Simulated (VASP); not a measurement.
# Density of states of MoSi₂

MoSi₂, tetragonal, space group I4/mmm (No. 139), with a = 3.197 Å and c = 7.814 Å. Computed with r²SCAN+rVV10 in VASP (11 × 11 × 11 k-points). The cell was relaxed with r²SCAN+rVV10. Zero is the Fermi level.

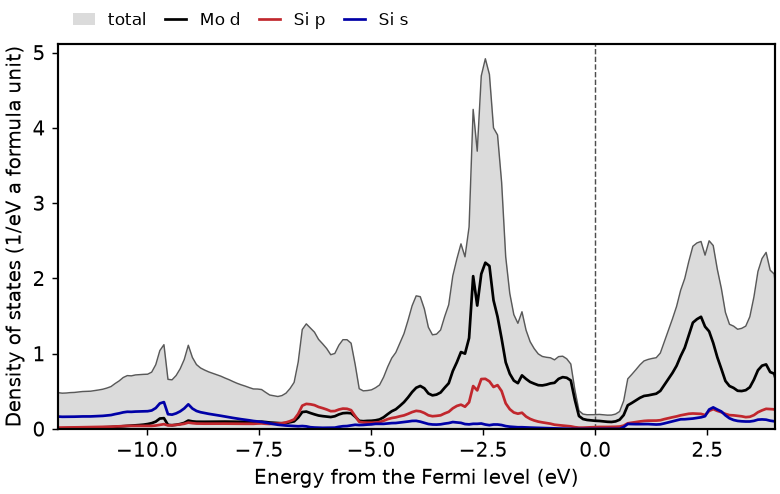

The density of states at the Fermi level is 0.19 per eV and formula unit; within 0.3 eV of it the states are mostly Mo d (about 60 %), then Si p (15 %). The Fermi level lies in a dip, since the 2 eV below it average 0.95. Free of electron–phonon enhancement, the electronic heat capacity that goes with it has γ = 0.45 mJ/(mol K²). Shares are parts of the total, and like the curves by orbital they count only what lies inside spheres round the atoms. The run leaves out spin–orbit coupling, which splits some of these states by up to a few tenths of an eV. MoSi₂ is reported in other crystal structures too.

Measured cost: 3 min on 2 MPI ranks of Intel Xeon Platinum 8175M at 2.50GHz (Skylake/Cascade Lake), shared host (VASP, SCF and DOS, r2SCAN+rVV10, Si2Mo, 3 atoms, k-mesh 11×11×11, cutoff 400 eV).
